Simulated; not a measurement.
**Single-point calculation, with input and output: C2H4OSi**

System: C2H4OSi.
Method: RKS r2SCAN-D4/def2-TZVPP.

The geometry comes from this level: PBE0-D4/def2-TZVP.

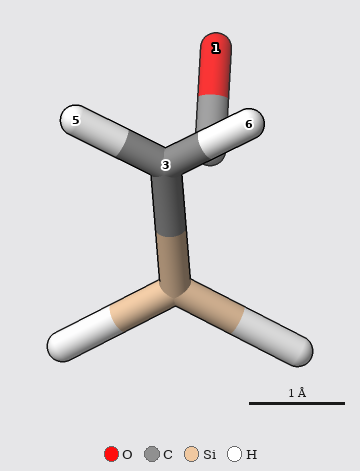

The structure (stick view, seen at an oblique angle; atoms are numbered from 1 in the order of the input).

Summary

- outcome: converged
- total energy: −12060.3517 eV
- mean-field energy: −12060.3172 eV
- dispersion energy: −0.0345 eV
- SCF solution under orbital rotations: stable
- hardware: 2 threads of Arm Neoverse V1, 23 GiB of memory available, shared host
- wall time: 3.3 s (CPU time 6.1 s)
- peak memory: 0.21 GiB

Input file
```yaml
crystal:
  periodic: [false, false, false]
  atoms:
    - {symbol: O, position_ang: [2.043214, 1.275109, -1.664635]}
    - {symbol: C, position_ang: [1.262588, 0.470981, -1.742254]}
    - {symbol: C, position_ang: [-0.418284, -0.007291, 1.687446]}
    - {symbol: Si, position_ang: [-0.748868, -0.839480, 0.243301]}
    - {symbol: H, position_ang: [-0.925520, 0.913370, 1.950910]}
    - {symbol: H, position_ang: [0.331428, -0.349682, 2.391022]}
    - {symbol: H, position_ang: [-0.077807, -2.105378, -0.116951]}
    - {symbol: H, position_ang: [-1.782172, -0.393028, -0.713546]}
basis:
  gaussian: {orbitals: def2-TZVPP}
hamiltonian: {xc: r2scan, dispersion: d4}
```

Launch command:
```bash
dft run in.yaml --threads 2 --pin off --events-out ev --progress --plain --max-ram 4352MiB
```

Output
```
Functional definition: r2SCAN
  name "r2SCAN"
  cite "Furness, Kaplan, Ning, Perdew & Sun, J. Phys. Chem. Lett. 11, 8208 (2020) doi:10.1021/acs.jpclett.0c02405"
  cite "Furness, Kaplan, Ning, Perdew & Sun, J. Phys. Chem. Lett. 11, 9248 (2020) doi:10.1021/acs.jpclett.0c03077"
  parent r2scan
  parameter k0 = 0.174
  parameter k1 = 0.065
  parameter a1 = 4.9479
  exchange = r2scan_x(k0 = k0, k1 = k1, a1 = a1)
  correlation = r2scan_c
1035 factors; their error is unknown
mean field evaluation 1: about -12047.9665 eV, gradient 7.3e1 eV
mean field evaluation 2: about -12009.9505 eV, gradient 1.3e2 eV
mean field evaluation 4: about -12059.1058 eV, gradient 2.5e1 eV
mean field evaluation 8: about -12060.3367 eV, gradient 9.0e-2 eV
mean field evaluation 16: about -12060.3172 eV, gradient 4.5e-5 eV
mean field -12060.31723279 eV, -443.2084835284 hartree, gradient 4.6e-5 eV, S^2 0.000000; 0 other end points of the search recorded, 0 dependent functions left out
reference -12060.31724462 eV, -443.2084839632 hartree; 19, 19 occupied and 172, 172 virtual orbitals, 1035 factors
Total energy: -12060.35173418 eV, -443.2097514310 hartree
```
